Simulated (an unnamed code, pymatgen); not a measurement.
# Which functional gets the lattice constants of SnPt right?

SnPt (space group P6₃/mmc, No. 194); a = 4.108 Å and c = 5.450 Å, as measured (Journal of Alloys Compd. 215, 175 (1994)). The cell and the atoms were relaxed at zero pressure with six functionals in the unnamed code.

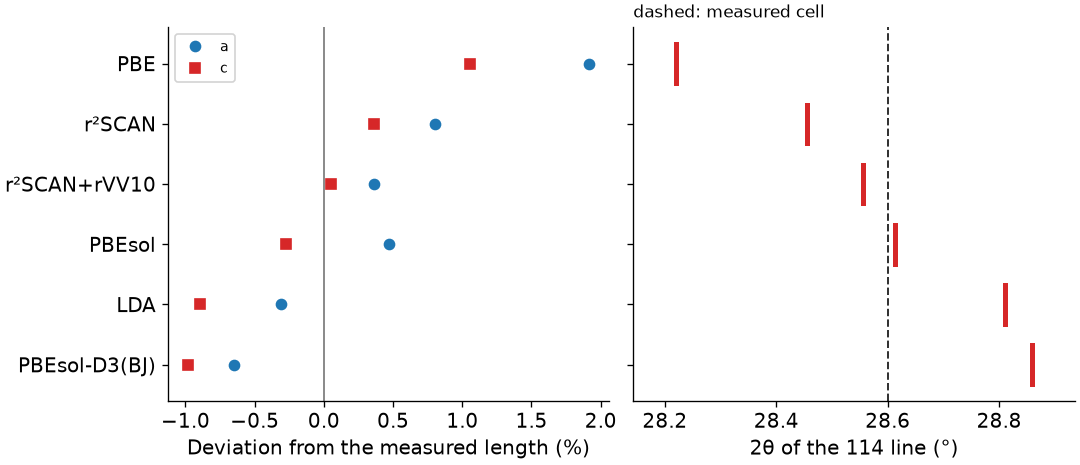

PBEsol and r²SCAN+rVV10 come closest to the measured volume (+0.7 % and +0.8 %); PBEsol-D3(BJ) gives the smallest cell (−2.3 %) and PBE the largest (+5.0 %). LDA, PBEsol and PBE follow in their usual order: LDA binds most strongly, PBE least. The dispersion correction in PBEsol-D3(BJ) makes the cell's volume 2.9 % smaller than with PBEsol alone. In a powder pattern that matters: with Ag Kα radiation (0.5609 Å) the (114) line stands at 28.60° for the measured cell and between 28.22° and 28.86° for the computed ones. The computed cells leave out thermal expansion and zero-point motion, which usually make a real cell slightly larger; the temperature of the measurement isn't recorded.

| functional | a (Å) | c (Å) | volume (%) |
| --- | --- | --- | --- |
| measured | 4.108 | 5.450 |  |
| PBEsol-D3(BJ) | 4.081 | 5.396 | −2.3 |
| LDA | 4.095 | 5.401 | −1.5 |
| PBEsol | 4.127 | 5.435 | +0.7 |
| r²SCAN+rVV10 | 4.123 | 5.453 | +0.8 |
| r²SCAN | 4.141 | 5.470 | +2.0 |
| PBE | 4.187 | 5.508 | +5.0 |

Wall times of the underlying runs (SnPt), all on 4 threads of Arm Neoverse V1, shared host:

| program | run | level | atoms | k-mesh | cutoff | wall time |
| --- | --- | --- | --- | --- | --- | --- |
| pymatgen | X-ray powder pattern | – | – | – | – | 2.7 s |
| unnamed code | cell relaxation | PBEsol | 4 | 9×9×6 | 420 eV | 13 s |
| unnamed code | cell relaxation | PBE | 4 | 9×9×6 | 420 eV | 11 s |
| unnamed code | cell relaxation | LDA | 4 | 9×9×6 | 420 eV | 8.5 s |
| unnamed code | cell relaxation | r2SCAN | 4 | 9×9×6 | 500 eV | 21 s |
| unnamed code | cell relaxation | r2SCAN+rVV10 | 4 | 9×9×6 | 500 eV | 30 s |
| unnamed code | cell relaxation | PBEsol-D3(BJ) | 4 | 9×9×6 | 420 eV | 9 s |
